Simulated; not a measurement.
# V_S (−1) in a 24-atom cell of CdS (F-43m)

One charge state (−1) of a vacancy in CdS (F-43m), run in a cell of 24 host atoms with 1 S taken out.

Calculated with an electronic-structure code; plane-wave PAW DFT, r2SCAN; relaxation and single points of a defect supercell at fixed charge in a uniform background.

## Step 1: The starting structure

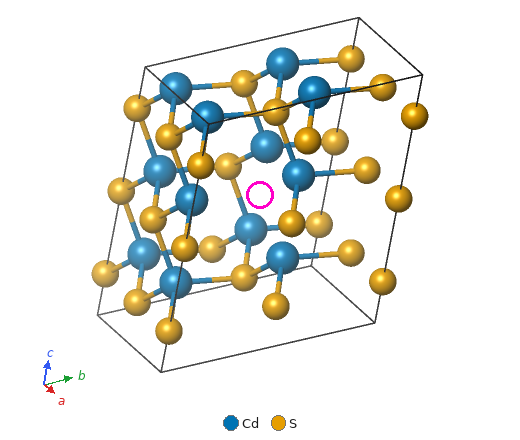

Start, viewed slightly off an axis; cadmium blue, sulfur orange. A ring marks the centre wherever it is empty. Bonds to atoms that aren't drawn are left out. Some periodic images of atoms are drawn too.

The cell holds 23 atoms: 12 Cd and 11 S. Its edges and angles: a = 8.314 Å, b = 8.314 Å, c = 12.471 Å, α = 60.0°, β = 60.0°, γ = 60.0°. It derives from CdS (space group F-43m). Nearest the centre at fractional (0.375, 0.375, 0.583): Cd16 at 2.55 Å, Cd20 at 2.55 Å, Cd22 at 2.55 Å, Cd10 at 2.55 Å, S9 at 4.16 Å, S21 at 4.16 Å, S13 at 4.16 Å, S7 at 4.16 Å. The cell carries charge −1.

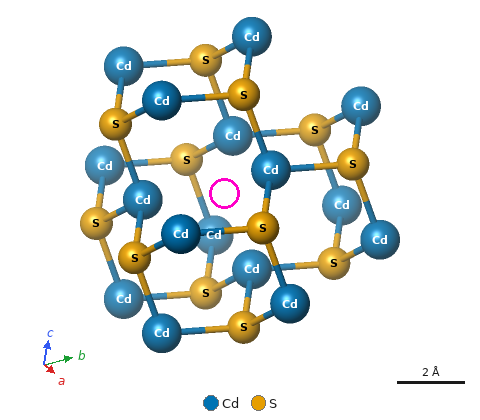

The atoms within 5 Å of the centre. A ring marks the centre wherever it is empty.

As a file:

```xyz
23
Lattice="0.0000 5.8787 5.8787 5.8787 0.0000 5.8787 8.8180 8.8180 0.0000" Properties=species:S:1:pos:R:3 pbc="T T T"
Cd    0.0000    0.0000    0.0000
S     4.4090    4.4090    4.4090
Cd    2.9393    2.9393    0.0000
Cd    5.8787    5.8787    0.0000
S    10.2877   10.2877    4.4090
Cd    2.9393    0.0000    2.9393
S     7.3484    4.4090    7.3484
Cd    5.8787    2.9393    2.9393
S    10.2877    7.3484    7.3484
Cd    8.8180    5.8787    2.9393
S    13.2270   10.2877    7.3484
Cd    0.0000    2.9393    2.9393
S     4.4090    7.3484    7.3484
Cd    2.9393    5.8787    2.9393
S     7.3484   10.2877    7.3484
Cd    5.8787    8.8180    2.9393
S    10.2877   13.2270    7.3484
Cd    2.9393    2.9393    5.8787
S     7.3484    7.3484   10.2877
Cd    5.8787    5.8787    5.8787
S    10.2877   10.2877   10.2877
Cd    8.8180    8.8180    5.8787
S    13.2270   13.2270   10.2877
```

Known beforehand: the electronic dielectric constant, 6.49, and the static one, 10.34, computed on the host (DFPT, PBEsol, on the r2SCAN cell), and a cell off the functional's own equilibrium shifts the ionic part.

The cell's shortest repeat is 8.3 Å.

Spin is on, and the cell's moment is fixed at 1 μB.

## Step 2: Geometry, r2SCAN

Each atom starts 0.05 Å or so off its site in a random direction: a symmetric start keeps its symmetry, and would miss off-centre moves and Jahn–Teller distortions. Forces are taken on a 2×2×2 shifted mesh. The cell holds 1 electron more than the neutral one, with a uniform background that keeps it neutral on the whole. The electron count is odd, so at least one spin is unpaired; this run locks the moment at 1 μB.

qm1_M1.relax/input.yaml reads:

```yaml
crystal:
  lattice:
    - [0.0, 2.93934313, 2.93934313]
    - [2.93934313, 0.0, 2.93934313]
    - [2.93934313, 2.93934313, 0.0]
  atoms:
    - { symbol: Cd, position: [0.0, 0.0, 0.0] }
    - { symbol: S, position: [0.75, 0.75, 0.75] }
  supercell: [2, 2, 3]
  defects: [{ vacancy: 3 }]
total_charge: -1
basis:
  ecutwfc: 500
  xc_grid: 2
hamiltonian:
  xc: r2scan
  pseudopotentials: { kind: paw, paw: { folder: soft_1 } }
kpoints:
  mp_grid: { grid: [2, 2, 2], shift: [0.5, 0.5, 0.5] }
magnetization:
  spin_polarized: true
  initial_magnetization: 1
  spin_locking: { lock_magnetization: hard }
scf:
  occupations: { method: fixed }
  max_iter: 80
output:
  forces: true
  charged_corrections: { epsilon: 6.49, static_epsilon: 10.34 }
relax:
  f_tol: 0.02
  max_steps: 80
  random_displacement: { amplitude: 0.05, seed: 4441 }
checkpoint:
  write: "../qm1_M1.relax.run"
  compress: false
  write_wavefunctions: true
  write_every: 100000
```

Run with:

```sh
$ dft run input.yaml --threads 4 --pin off --max-ram 7536MiB --backend cpu --events-out ev --progress --plain --runs-dir out
```

Numbers of over 12 decimals in the logs are rounded to 6 here.

Log:

```text
[... repeated set-up lines and file paths are left out, and long positions are rounded to six places ...]
Warning: This run holds its total moment fixed (magnetization.spin_locking.lock_magnetization: hard) and mixes its density by anderson or broyden (scf.mixing.algorithm, typed or taken by auto). [...]
Engine: dft, aarch64-unknown-linux-gnu
Pseudopotentials: kind: paw
Pseudopotential: Cd, paw, valence charge 20, recommended cutoff 500 eV (meta_gga), soft_1/Cd.paw
Pseudopotential: S, paw, valence charge 6, recommended cutoff 500 eV (meta_gga), soft_1/S.paw
Functional definition: r2SCAN
  parameter k0 = 0.174
  parameter k1 = 0.065
  parameter a1 = 4.9479
  exchange = r2scan_x(k0 = k0, k1 = k1, a1 = a1)
  correlation = r2scan_c
Crystal: 23 atoms, lattice volume = 609.484 Å³
Basis set: ecut = 500 eV, 15465 PW (Γ), exchange–correlation on 128×128×192 points (8 copies of the dense FFT grid, shifted against one another)
Bands: 185, of which v1, the nominal top of the filled ones, is band 154 counted from 1 (153 counted from 0)
Symmetry: 1 space group operations
k-points: 4 of 8 (time reversal used)
Non-local potential: Cd, projectors of the file, l = 0: 3, l = 1: 2, l = 2: 2, l = 3: 1
Non-local potential: S, projectors of the file, l = 0: 2, l = 1: 2, l = 2: 1
PAW form: soft (Blöchl's): semilocal exchange-correlation on the pseudo side does not see the compensation charge
PAW frozen core: Cd, regenerated for the run's functional (the file was generated under x = pbe(κ = 0.804, μ = 0.219515), c = pbe(β = 0.066725))
PAW frozen core: S, regenerated for the run's functional (the file was generated under x = pbe(κ = 0.804, μ = 0.219515), c = pbe(β = 0.066725))
PAW one-centre angular grid: Cd, 590 points (default); XC on 160 Gauss nodes
PAW one-centre angular grid: S, 302 points (default); XC on 160 Gauss nodes
Initial density: superposition of atomic densities (chi_scale 0.1, normalization cell, long waves kept (reshape's long-wave potential 0.18 eV rms))
Starting moments: Σ|m| = 1 μB on 23 of 23 sites
Initial wavefunctions: pseudopotential atomic-orbital guess
Functional: x = r2scan, c = r2scan; τ floored in thin density (d = 2e-4 eV/Å³)
iter 1 solved again at ethr=1.28e-3 eV; its pass at ethr=3.10e-3 eV (dr2=3.94e0 eV) is discarded
SCF iter   1: F=—  HF=-109189.451164 eV  |F-HF|=—  |Δ(HF+E_count)|=         —  Δρ=1.26e-2 (↑1.21e-2 ↓1.26e-2)  dr2=3.95e0  dr2_τ=6.13e-2  dr2_m=2.30e-2  M=1.000 μB ∫|m|=1.000 μB  β_m=1.20  ethr=1.28e-3  ⟨swp⟩=1.0  Hψ=5950  notcnv=0  defer=202
preconditioner: auto → Resta (q_TF=auto, 2.434 Å⁻¹)  ε∞=4.4  [insulator: Δε(μ)=0.242 eV  Ē_g=11.910 eV  n_scr=148 (ndim 8)  ℏωp=21.8 eV  f_vac=0.096  ε∞_Penn≈4.4]
spin=Collinear: Resta preconditioning applied to the charge; magnetization (m = ρ↑ − ρ↓) channel mixes plain (no charge-response kernel on spin).
SCF iter   2: F=—  HF=-109189.692227 eV  |F-HF|=—  |Δ(HF+E_count)|=   2.41e-1  Δρ=9.29e-3 (↑9.25e-3 ↓9.29e-3)  dr2=2.17e0  dr2_τ=1.99e-2  dr2_m=7.07e-4  M=1.000 μB ∫|m|=1.021 μB  β_m=1.20  ethr=1.28e-3  ⟨swp⟩=2.0  Hψ=1309  notcnv=0  defer=233  κ⁻¹=1.0e0(r=1)
SCF iter   3: F=—  HF=-109189.818031 eV  |F-HF|=—  |Δ(HF+E_count)|=   1.26e-1  Δρ=3.44e-3 (↑3.30e-3 ↓3.44e-3)  dr2=2.57e-1  dr2_τ=2.43e-3  dr2_m=2.83e-3  M=1.000 μB ∫|m|=1.133 μB  β_m=1.20  ethr=7.08e-4  ⟨swp⟩=2.9  Hψ=2102  notcnv=0  defer=236  κ⁻¹=6.3e-2(r=2)
SCF iter   4: F=—  HF=-109189.879395 eV  |F-HF|=—  |Δ(HF+E_count)|=   6.14e-2  Δρ=1.78e-3 (↑1.78e-3 ↓1.72e-3)  dr2=9.11e-2  dr2_τ=3.58e-4  dr2_m=2.86e-4  M=1.000 μB ∫|m|=1.124 μB  β_m=1.20  ethr=8.37e-5  ⟨swp⟩=2.2  Hψ=2056  notcnv=0  defer=236  κ⁻¹=1.3e-2(r=3)
SCF iter   5: F=—  HF=-109189.894388 eV  |F-HF|=—  |Δ(HF+E_count)|=   1.50e-2  Δρ=6.51e-4 (↑6.36e-4 ↓6.51e-4)  dr2=1.32e-2  dr2_τ=7.84e-5  dr2_m=3.39e-4  M=1.000 μB ∫|m|=1.076 μB  β_m=1.20  ethr=2.97e-5  ⟨swp⟩=3.0  Hψ=1785  notcnv=0  defer=236  κ⁻¹=4.3e-3(r=4)
SCF iter   6: F=—  HF=-109189.897737 eV  |F-HF|=—  |Δ(HF+E_count)|=   3.35e-3  Δρ=4.49e-4 (↑4.40e-4 ↓4.49e-4)  dr2=4.55e-3  dr2_τ=4.72e-5  dr2_m=1.39e-5  M=1.000 μB ∫|m|=1.076 μB  β_m=1.20  ethr=4.29e-6  ⟨swp⟩=2.0  Hψ=2045  notcnv=0  defer=236  κ⁻¹=4.9e-4(r=5)
SCF iter   7: F=—  HF=-109189.899201 eV  |F-HF|=—  |Δ(HF+E_count)|=   1.46e-3  Δρ=1.84e-4 (↑1.81e-4 ↓1.84e-4)  dr2=8.95e-4  dr2_τ=5.91e-6  dr2_m=1.10e-5  M=1.000 μB ∫|m|=1.089 μB  β_m=1.20  ethr=1.48e-6  ⟨swp⟩=2.0  Hψ=2140  notcnv=0  defer=236  κ⁻¹=8.9e-5(r=6)
SCF iter   8: F=—  HF=-109189.899522 eV  |F-HF|=—  |Δ(HF+E_count)|=   3.21e-4  Δρ=1.00e-4 (↑1.00e-4 ↓9.74e-5)  dr2=1.93e-4  dr2_τ=2.17e-6  dr2_m=1.89e-6  M=1.000 μB ∫|m|=1.084 μB  β_m=1.20  ethr=2.92e-7  ⟨swp⟩=2.0  Hψ=1875  notcnv=0  defer=236  κ⁻¹=4.8e-5(r=7)
SCF iter   9: F=—  HF=-109189.899570 eV  |F-HF|=—  |Δ(HF+E_count)|=   4.89e-5  Δρ=4.63e-5 (↑4.58e-5 ↓4.63e-5)  dr2=2.92e-5  dr2_τ=7.48e-7  dr2_m=1.13e-6  M=1.000 μB ∫|m|=1.081 μB  β_m=1.20  ethr=6.28e-8  ⟨swp⟩=2.8  Hψ=2131  notcnv=0  defer=236  κ⁻¹=1.4e-5(r=8)
SCF iter  10: F=—  HF=-109189.899576 eV  |F-HF|=—  |Δ(HF+E_count)|=   5.29e-6  Δρ=2.72e-5 (↑2.55e-5 ↓2.72e-5)  dr2=9.66e-6  dr2_τ=2.94e-7  dr2_m=1.81e-7  M=1.000 μB ∫|m|=1.082 μB  β_m=1.20  ethr=3.26e-9  ⟨swp⟩=4.9  Hψ=4411  notcnv=0  κ⁻¹=4.0e-6(r=8)
SCF iter  11: F=—  HF=-109189.899579 eV  |F-HF|=—  |Δ(HF+E_count)|=   3.67e-6  Δρ=1.50e-5 (↑1.50e-5 ↓1.37e-5)  dr2=2.76e-6  dr2_τ=7.37e-8  dr2_m=7.94e-8  M=1.000 μB ∫|m|=1.082 μB  β_m=1.20  ethr=3.15e-9  ⟨swp⟩=4.0  Hψ=3835  notcnv=0  κ⁻¹=1.5e-5(r=8)
SCF iter  12: F=-109189.899580 eV  HF=-109189.899580 eV  |F-HF|=2.03e-7  |Δ(HF+E_count)|=   9.08e-7  Δρ=6.16e-6 (↑5.76e-6 ↓6.16e-6)  dr2=7.62e-7  dr2_τ=6.18e-9  dr2_m=1.85e-8  M=1.000 μB ∫|m|=1.082 μB  ethr=8.98e-10  ⟨swp⟩=3.0  Hψ=3579  notcnv=0
SCF 1 converged in 12 iterations: F = -109189.899580 eV  dr2 = 7.62e-7
  greatest PAW one-centre occupation: 1.002 electrons in one spin orbital (limit 2), on the Cd atom at site 9 (counted from 0), in its partial waves of l = 0
relax step   1: F+E_penalty+E_count = -109189.89958015 eV  Δ(F+E_penalty+E_count) = +0.000e0 eV  max|allowed force component| = 6.700e-1 eV/Å  Δτ_max = 0.0000 Å  (12 SCF iters, dr2 threshold 1.00e-5 eV, accepted)
[... the SCF cycles and remarks between the steps are left out from here to the last step ...]
relax step   2: F+E_penalty+E_count = -109190.54714046 eV  Δ(F+E_penalty+E_count) = -6.476e-1 eV  max|allowed force component| = 4.136e-1 eV/Å  Δτ_max = 0.1950 Å  (8 SCF iters, dr2 threshold 2.81e-5 eV, accepted)
[...]
SCF iter   7: F=—  HF=-109191.019098 eV  |F-HF|=—  |Δ(HF+E_count)|=   7.39e-7  Δρ=4.69e-6 (↑4.69e-6 ↓4.60e-6)  dr2=3.00e-7  dr2_τ=4.22e-9  dr2_m=3.71e-9  M=1.000 μB ∫|m|=1.047 μB  β_m=1.20  ethr=5.91e-10  ⟨swp⟩=2.1  Hψ=2087  notcnv=0  defer=215  κ⁻¹=3.8e-6(r=6)
SCF iter   8: F=—  HF=-109191.019098 eV  |F-HF|=—  |Δ(HF+E_count)|=   1.30e-7  Δρ=1.86e-6 (↑1.86e-6 ↓1.79e-6)  dr2=7.75e-8  dr2_τ=6.71e-10  dr2_m=1.21e-9  M=1.000 μB ∫|m|=1.047 μB  β_m=1.20  ethr=3.26e-11  ⟨swp⟩=4.2  Hψ=4814  notcnv=0  κ⁻¹=6.6e-7(r=7)
SCF iter   9: F=-109191.019098 eV  HF=-109191.019098 eV  |F-HF|=6.02e-9  |Δ(HF+E_count)|=   4.94e-8  Δρ=9.23e-7 (↑8.27e-7 ↓9.23e-7)  dr2=1.71e-8  dr2_τ=1.51e-10  dr2_m=1.88e-10  M=1.000 μB ∫|m|=1.047 μB  ethr=2.52e-11  ⟨swp⟩=4.0  Hψ=4241  notcnv=0
SCF 12 converged in 9 iterations: F = -109191.019098 eV  dr2 = 1.71e-8
relax step  12: F+E_penalty+E_count = -109191.01909800 eV  Δ(F+E_penalty+E_count) = -6.745e-5 eV  max|allowed force component| = 8.645e-3 eV/Å  Δτ_max = 0.0309 Å  (9 SCF iters, accepted)
NSCF: frozen V_eff on 4 k-points
the band table was solved once a step of the walk had ended and its energy, with any forces and stress, was formed, with the checks that follow a solve (6683 applications of the Hamiltonian). They found nothing against the state; [...]
iter 1 solved again at ethr=5.56e-12 eV; its pass at ethr=3.10e-3 eV (dr2=1.71e-8 eV) is discarded
SCF iter   1: F=—  HF=-109191.019098 eV  |F-HF|=—  |Δ(HF+E_count)|=         —  Δρ=9.23e-7 (↑8.27e-7 ↓9.23e-7)  dr2=1.71e-8  dr2_τ=1.51e-10  dr2_m=1.87e-10  M=1.000 μB ∫|m|=1.047 μB  β_m=1.20  ethr=5.56e-12  ⟨swp⟩=1.0  Hψ=4112  notcnv=0
SCF iter   2: F=-109191.019098 eV  HF=-109191.019098 eV  |F-HF|=7.35e-9  |Δ(HF+E_count)|=  7.86e-10  Δρ=6.64e-7 (↑6.64e-7 ↓6.55e-7)  dr2=1.07e-8  dr2_τ=7.56e-11  dr2_m=1.11e-11  M=1.000 μB ∫|m|=1.047 μB  ethr=5.56e-12  ⟨swp⟩=2.5  Hψ=2744  notcnv=0
SCF 13 converged in 2 iterations: F = -109191.019098 eV  dr2 = 1.07e-8
NSCF: frozen V_eff on 4 k-points
the band table was solved once a step of the walk had ended and its energy, with any forces and stress, was formed, with the checks that follow a solve (4972 applications of the Hamiltonian). They found nothing against the state; [...]
SCF converged after 2 iterations
Stability not checked: this state was not tested for a lower state beside it, because the mixer in use, unlike msr1, does not test its closes by its own steps (another_mixer; see scf.mixing.algorithm and scf.lower_state_search)
Magnetization: 1.0000 μB (154.0000 up, 153.0000 down)
Absolute magnetization: 1.0598 μB (∫|ρ↑−ρ↓|, with the PAW one-centre terms)
Spin contamination: 0.0021 ħ² per cell (⟨S²⟩ above its minimum at these occupations)
Per-site moments (μB) at R_I (Å): [(0.00326565, 1.055297), (0.024301, 1.057427), (0.002314, 1.050138), [... 20 left out ...]
Free energy (F): -109191.019098 eV
Harris-Foulkes:  -109191.019098 eV  (|F-HF|=7.35e-9)
Internal energy: -109191.019098 eV  (E = F + TS)
E sigma→0 (E₀):  -109191.019098 eV
Fermi energy:    8.265302 (↑ 8.371523, ↓ 6.050779) eV
--- Per-component energies (eV) ---
  E_band       = -6583.273672
  E_kinetic    = 6443.653113
  E_local      = -49253.253782  (includes V_loc(G=0)·N_el)
  E_nonlocal   = 1835.863030
  E_hartree    = 22406.413445
  E_xc         = -2706.778211
  E_vxc        = -3580.391601  (∫ρ·V_xc dr)
  E_paw        = -56251.204021  (= ΣΔE_a)
  E_vpaw       = -7067.788492  (= ΣTr[D̂ρ^β])
  E_aug_tail   = 0.000159  (compensation charges beyond the density's cutoff)
  E_vtau       = 225.819729  (kinetic-family band-sum trace: ∫τ·v_τ [+ j·A + Jᵃ·Aᵃ] dr)
  E_ewald      = -31657.728219
  E_core_change = -7.984611  (= ΣΔE_core)
  E_smearing   = -0.000000  (= −TS)
  E_closure    = -0.000000  (closes the sum)
  E_deformation_potential = -12.103531  (in the stress; not in F)
  Σ components = -109191.019098   (vs F -109191.019098, Δ=0.00e0)
--- Forces (eV/Å), atoms counted from 1 ---
  atom   1  Cd     0.00090428     0.00077568     0.00015794
  atom   2  S      0.00281900     0.00149554    -0.00019231
  atom   3  Cd    -0.00257083    -0.00152573    -0.00057317
  atom   4  Cd     0.00490443     0.00270723     0.00782549
  atom   5  S     -0.00516300    -0.00209223     0.00156339
  atom   6  Cd    -0.00085218    -0.00212733     0.00230402
  atom   7  S      0.00117211    -0.00135820    -0.00292476
  atom   8  Cd     0.00601545     0.00429897    -0.00367797
  atom   9  S     -0.00465868     0.00145746    -0.00128878
  atom  10  Cd    -0.00075884    -0.00580747    -0.00382763
  atom  11  S     -0.00185062     0.00629669     0.00253958
  atom  12  Cd    -0.00129188    -0.00088553     0.00236391
  atom  13  S     -0.00237762    -0.00120240    -0.00192596
  atom  14  Cd     0.00297221     0.00449061    -0.00363520
  atom  15  S      0.00540847    -0.00229350    -0.00054414
  atom  16  Cd    -0.00463389     0.00373803    -0.00483574
  atom  17  S      0.00635665     0.00069921    -0.00229658
  atom  18  Cd    -0.00111986    -0.00260572     0.00484054
  atom  19  S     -0.00095686    -0.00075424     0.00864627
  atom  20  Cd     0.00059568    -0.00139781     0.00109762
  atom  21  S      0.00191647     0.00022783    -0.00400762
  atom  22  Cd    -0.00460707    -0.00039560     0.00233980
  atom  23  S     -0.00177011    -0.00501306    -0.00397693
  max |Σ_I F_I| component: 1.27e-3 eV/Å
--- Charged-cell corrections in eV (Makov–Payne, q = -1.000 e, ε = 10.340) ---
  F (periodic)     = -109191.019098  (uncorrected; the corrections below are reported, never added to it)
  E_corr1          = +0.228901  (monopole, q²α_M/2εL)
  F Makov-Payne    = -109190.790197  (F + E_corr1; no measured alignment; for a localised charge, not one spread in a band: unchecked)
  no potential alignment in this run, which stands beside a crystal: run the host's input off dft write-host-input, and read the two finished runs by dft place-levels (neither reads a slab, a wire or a sheet, whose cell leaves a vacuum)
--- Band table (eV; the first three rows and the last of 8) ---
  k-point 0 ↑: bands = ["-98.4539", "-98.1204", "-98.0946", "-98.0944", [... 177 left out ...] "13.3725", "13.5730", "13.6433", "13.6980"]
  k-point 1 ↑: bands = ["-98.4539", "-98.1204", "-98.0946", "-98.0944", [... 177 left out ...] "13.4867", "13.5817", "13.5977", "13.6275"]
  [... further k-points left out ...]
--- Relaxed structure (12 steps of the walk, 11 accepted, 0 SCFs on fresh bases) ---
  F+E_penalty+E_count = -109191.01909800 eV   max|allowed force component| = 8.645e-3 eV/Å
  atoms:
    - { symbol: Cd, position: [0.003249, 0.006374, -0.006572] }
    - { symbol: S, position: [0.374999, 0.377735, 0.249694] }
    - { symbol: Cd, position: [-0.004747, -0.001920, 0.336478] }
    - { symbol: Cd, position: [-0.012495, -0.009704, 0.664928] }
    - { symbol: S, position: [0.369849, 0.372803, 0.924731] }
    - { symbol: Cd, position: [-0.013505, 0.496056, 0.006399] }
    - { symbol: S, position: [0.371780, 0.850362, 0.258850] }
    - { symbol: Cd, position: [-0.002212, 0.496954, 0.326660] }
    - { symbol: S, position: [0.366600, 0.888340, 0.580489] }
    - { symbol: Cd, position: [0.084119, 0.479253, 0.635203] }
    - { symbol: S, position: [0.379613, 0.891661, 0.897471] }
    - { symbol: Cd, position: [0.493212, -0.010621, 0.006318] }
    - { symbol: S, position: [0.847573, 0.374576, 0.258894] }
    - { symbol: Cd, position: [0.494028, 0.000513, 0.326771] }
    - { symbol: S, position: [0.885322, 0.369471, 0.580411] }
    - { symbol: Cd, position: [0.476247, 0.087348, 0.635130] }
    - { symbol: S, position: [0.888682, 0.382758, 0.897413] }
    - { symbol: Cd, position: [0.508372, 0.511316, -0.003906] }
    - { symbol: S, position: [0.872949, 0.875871, 0.245074] }
    - { symbol: Cd, position: [0.455187, 0.457935, 0.397778] }
    - { symbol: S, position: [0.860266, 0.863160, 0.586089] }
    - { symbol: Cd, position: [0.526288, 0.529327, 0.682323] }
    - { symbol: S, position: [0.871321, 0.874139, 0.917028] }
```

The job ended after 15 min (4 threads of Arm Neoverse V1, shared host; peak memory 3.9 GiB; 57 min of CPU time).

[end of part 1 of 2]

[Logs are printed without paths, hosts, clocks, repeated set-up lines and the standing remarks that a program may print on its own settings, such as how far it seeks lower states.]

[Hosts, paths, dates, database ids (printed as entryN), source tags and the programs' standing remarks are cut or masked in the printed files.]

[A defect's name tells the site on which it was built; relaxed atoms can leave that site.]

[For some hosts the program warned that the k-mesh of the response run may be too coarse for force constants and the static dielectric constant; such warnings are not shown here.]
